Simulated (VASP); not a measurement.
## FePt (Tetraferroplatinum): energy above the fitted minimum against volume, fitted and tested on a withheld row

System: FePt (Tetraferroplatinum), 1 Fe and 1 Pt in the cell, space group P4/mmm. From the study “FePt (Tetraferroplatinum): structure and properties in VASP”.

Method: Birch-Murnaghan fit, PBEsol; plane waves and PAW (VASP 6.6.1). Spin-orbit coupling is left out, and with elements this heavy it would split and shift bands near the Fermi level. The k-sampling is coarse for a metal, so the Fermi level, moments, pressures and the shape of the cell carry errors. Only a few collinear orders were tried, on the cell as listed. No search among competing phases was made, and a listed structure need not be the one stable at ambient conditions. All values are for a static lattice at zero temperature.

Computed values, one withheld:

| volume (Å³/atom) | energy above the fitted minimum (eV/atom) |
| --- | --- |
| 12.567 | 0.04101 |
| 12.834 | 0.01742 |
| 13.101 | 0.00413 |
| 13.369 | -0.00004 |
| 13.636 | 0.00374 |
| 13.903 | ? |
| 14.171 | 0.03072 |

**Question.** What energy above the fitted minimum should the row at volume = 13.903 Å³/atom hold? Fit a suitable law to the other rows.

**Law.** Energy against volume follows the Birch–Murnaghan form, which is a polynomial in the Eulerian strain: third order, a cubic in t = (V/13.369)^(−2/3) − 1. In symbols, E = c0 + c1 t + c2 t² + c3 t³, with energy above the fitted minimum in eV/atom.

**Fit.** Least squares on 6 rows gives c0 = -1.1450e-5, c1 = 0.0016474, c2 = 22.1183 and c3 = 23.4931.

| volume (Å³/atom) | t | computed | fit | computed − fit |
| --- | --- | --- | --- | --- |
| 12.567 | 0.042105 | 0.04101 | 0.041024 | -0.000014 |
| 12.834 | 0.027601 | 0.01742 | 0.017378 | 0.000042 |
| 13.101 | 0.013592 | 0.00413 | 0.004156 | -0.000026 |
| 13.369 | 0 | -0.00004 | -0.000011 | -0.000029 |
| 13.636 | -0.013097 | 0.00374 | 0.003708 | 0.000032 |
| 14.171 | -0.038095 | 0.03072 | 0.030725 | -0.000005 |

The slope vanishes at t = -3.72e-5, so the minimum lies at V = 13.369 × (1 + t)^(−3/2) = 13.37 Å³/atom. There B = V d²E/dV² = (4/9)(1 + t)² (d²E/dt²) / V = 236 GPa.

**Prediction.** At volume = 13.903 Å³/atom, t = -0.025773, so the law predicts 0.014236 eV/atom. The computed value is 0.01430 eV/atom, 0.000064 above the prediction. The row lies between fitted rows, so this is an interpolation. The miss is 2.4 times the rms residual of the fit, 0.000027.

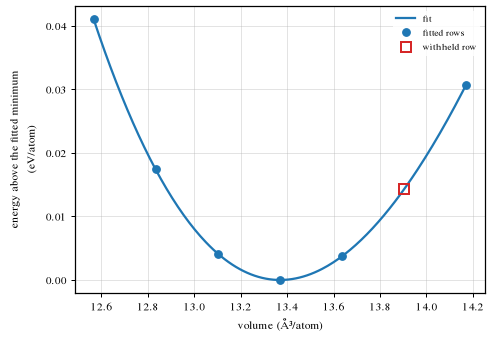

The rows, the fitted law and the withheld row.

Wall times in the study that this comes from, which may hold more runs than are used here (VASP, PBEsol, spin-polarised, FePt, cutoff 400 eV), all on 4 MPI ranks of AMD EPYC 7R43 (Zen 3), shared host:

| run | atoms | k-mesh | runs | wall time |
| --- | --- | --- | --- | --- |
| SCF | 2 | 8×8×6 | 1 | 26 s |
| SCF | 4 | 8×8×3 | 1 | 37 s |
| SCF | 4 | 8×8×8 | 1 | 95 s |
| SCF | 4 | 8×8×6 | 1 | 82 s |
| cell relaxation | 2 | 7×7×5 | 2 | 13 to 69 s each |
| SCF | 2 | 7×7×5 | 8 | 11 to 14 s each |
| SCF and bands | 2 | 7×7×5 | 1 | 31 s |
| SCF and DOS | 2 | 11×11×8 | 1 | 31 s |

[Hosts, paths, dates, database ids (printed as entryN), source tags and the programs' standing remarks are cut or masked in the printed files.]

[A measured line is paired with the nearest computed mode of its activity, which favours agreement.]

[In band tables of VASP the shares of atoms and orbitals are scaled to a sum of 1 inside the atoms' spheres.]
